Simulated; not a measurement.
# ZrS: what the fields show

Input

```
crystal:
  lattice:
    - [0.0, 2.6579182443, 2.6579182443]
    - [2.6579182443, 0.0, 2.6579182443]
    - [2.6579182443, 2.6579182443, 0.0]
  atoms:
    - { symbol: Zr, position: [0.002419819, 0.002419819, -0.002419819] }
    - { symbol: S, position: [0.4931146866, 0.4931146866, 0.5068853134] }
basis:
  ecutwfc: 420
kpoints:
  mp_grid: { grid: [14, 14, 14] }
hamiltonian:
  xc: pbe
scf:
  occupations: { method: gaussian, width: 0.15 }
output:
  forces: true
  stress: true
  eigenvalues: true
  write_density: true
  write_potential: true
  elf: true
  volumetric_format: npy
```

Command:

```sh
dft run input.yaml --threads 1 --pin off --max-ram 2048MiB --backend cpu --events-out ev --progress --plain --runs-dir out
```

Below, planes, directions and counts refer to the conventional cell (a = 3.76 Å, b = 3.76 Å, c = 5.32 Å, α = 90.00°, β = 90.00°, γ = 90.00°).

Space group I4mm; changed on purpose from its base cell (mode 6 frozen in at -0.036 Å, equal normal strain along x, y and z +0.0167); computed pressure about −6 GPa in this cell.

Theory: DFT PBE, scalar-relativistic, plane waves, PAW.

The density is the valence pseudo-density of a PAW calculation; it isn't the true density close to the nuclei.

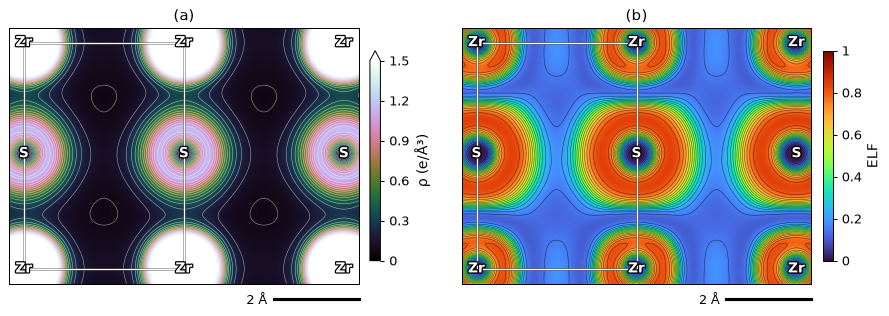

Figure 1. (a) valence charge density (pseudo); (b) electron localisation function on the (100) plane of the conventional cell.

Describe what can be read from this map.

Answer.
- The plane passes through Zr and S nuclei.
- Zr–S (2.61 Å): ρ at the midpoint is about 0.35 e/Å³; the ELF peaks at about 0.85 in the valence shell of S, 0.8 Å from its nucleus, and is about 0.25 at the midpoint (no localised pair shows between them).
- Zr–S (2.71 Å): the density is about 0.28 e/Å³ at the midpoint; the ELF peaks at about 0.85 in the valence shell of S, 0.8 Å from its nucleus, and is about 0.20 at the midpoint; no localised pair shows between them.
- Between the atoms the lowest density in this plane is 0.07 e/Å³.
- The features right at Zr lie inside the PAW spheres, where the map follows smoothed inner orbitals and isn't to be read closely.

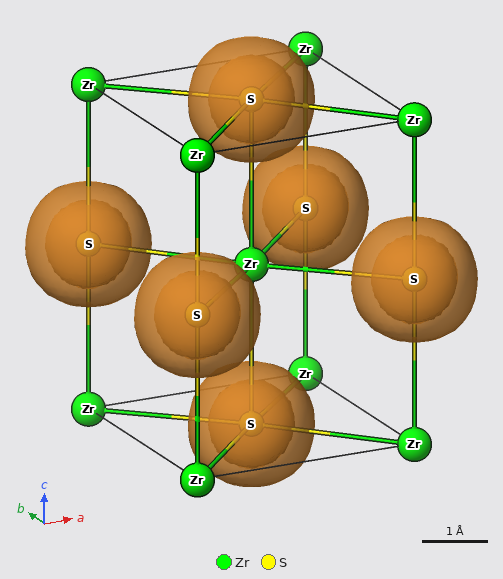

Figure 2. Isosurface of the ELF at 0.8 (orange), seen at an oblique angle. Only the valence region is drawn (cores and ρ < 0.01 e/Å³ removed). Sticks mark near contacts.

Describe the localisation domains.

Answer. At this value the surface marks out two regions wrapped around S (the valence shell of each), counted in one cell of 4 atoms. Any copies at cell faces, edges or corners count once.


 Zr–S (2.66 Å): the ELF peaks at about 0.85 in the valence shell of S, 0.8 Å from its nucleus, and is about 0.25 at the midpoint: no localised pair shows between them.

Does the calculation give a band gap?

Answer. It is metallic or semimetallic at this level of theory: no gap opens.

The PBE single point behind this (2 atoms in its input) took 15 s of wall time on one thread of AMD EPYC 7R43 (Zen 3), with a peak memory of 0.51 GiB. The host was shared, and the program was a development build.
